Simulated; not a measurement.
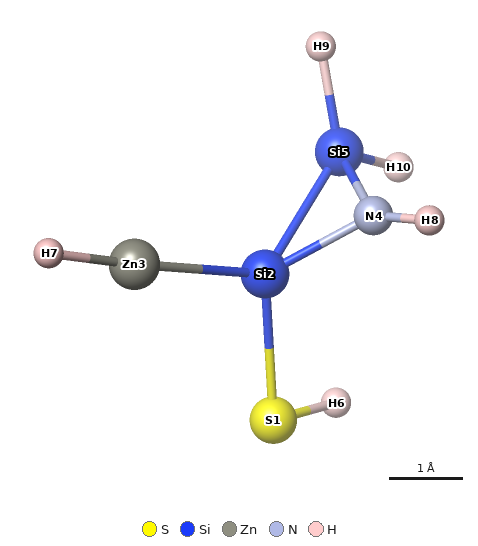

Figure 1. The structure as given in the input (ball-and-stick view, seen at a tilt; atoms are numbered from 1 in the order of the input). Sticks mark near contacts.

Single-point calculation of ZnSi2NH5S

The run: single-point calculation of ZnSi2NH5S, SMILES S[Si]1([ZnH])N[SiH2]1. Method and program: RKS B3LYP-d4/def2-SVP.

The geometry comes from this level: PBE0-D4/def2-TZVP.

Log:
```
Functional definition: B3LYP
  name "B3LYP"
  cite "Stephens, Devlin, Chabalowski & Frisch, J. Phys. Chem. 98, 11623 (1994) doi:10.1021/j100096a001"
  cite "Becke, Phys. Rev. A 38, 3098 (1988) doi:10.1103/PhysRevA.38.3098"
  cite "Lee, Yang & Parr, Phys. Rev. B 37, 785 (1988) doi:10.1103/PhysRevB.37.785"
  cite "Vosko, Wilk & Nusair, Can. J. Phys. 58, 1200 (1980) doi:10.1139/p80-159"
  parameter a0 = 0.2
  parameter ax = 0.72
  parameter ac = 0.81
  exchange = (1 - a0 - ax)*slater_x + ax*b88_x + a0*exact_x
  correlation = (1 - ac)*vwn_rpa_c + ac*lyp_c
1191 factors; integrals over basis functions are off by at most 1.2e-3 eV
mean field evaluation 1: about -76559.5825 eV, gradient 6.7e1 eV
mean field evaluation 2: about -76505.2507 eV, gradient 1.4e2 eV
mean field evaluation 4: about -76568.1455 eV, gradient 1.4e1 eV
mean field evaluation 8: about -76568.5803 eV, gradient 9.4e-1 eV
mean field evaluation 16: about -76568.5826 eV, gradient 2.7e-4 eV
mean field -76568.58260474 eV, -2813.8435106747 hartree, gradient 1.8e-5 eV, S^2 0.000000; 0 other end points of the search recorded, 0 dependent functions left out
reference -76568.58292171 eV, -2813.8435223232 hartree; 43, 43 occupied and 81, 81 virtual orbitals, 1191 factors
Total energy: -76569.10073695 eV, -2813.8625516824 hartree
```

This output came from the following input.

Input:
```yaml
crystal:
  periodic: [false, false, false]
  atoms:
    - {symbol: S, position_ang: [-2.242682, -1.081933, -0.565469]}
    - {symbol: Si, position_ang: [-0.233532, -0.550168, -0.006505]}
    - {symbol: Zn, position_ang: [0.955122, -2.545954, 0.479529]}
    - {symbol: N, position_ang: [0.532054, 0.724497, -0.907341]}
    - {symbol: Si, position_ang: [0.295897, 1.549450, 0.595096]}
    - {symbol: H, position_ang: [-2.753775, 0.160854, -0.519860]}
    - {symbol: H, position_ang: [1.774641, -3.817013, 0.836717]}
    - {symbol: H, position_ang: [0.862670, 0.908376, -1.839584]}
    - {symbol: H, position_ang: [1.514084, 1.999365, 1.323232]}
    - {symbol: H, position_ang: [-0.704468, 2.652536, 0.604184]}
basis:
  gaussian: {orbitals: def2-SVP}
hamiltonian: {xc: {name: B3LYP}, dispersion: d4}
```

Command:
```bash
dft run in.yaml --threads 4 --pin off --events-out ev --progress --plain --max-ram 10444MiB
```

Summary:

```json
{"quantity": "outcome", "value": "converged"}
{"quantity": "total energy", "value": "−76569.1007 eV"}
{"quantity": "mean-field energy", "value": "−76568.5829 eV"}
{"quantity": "dispersion energy", "value": "−0.5178 eV"}
{"quantity": "SCF solution under orbital rotations", "value": "stable"}
{"quantity": "hardware", "value": "4 threads of Arm Neoverse V2, 23 GiB of memory available, shared host"}
{"quantity": "wall time", "value": "1.5 s (CPU time 5.5 s)"}
{"quantity": "peak memory", "value": "0.31 GiB"}
```
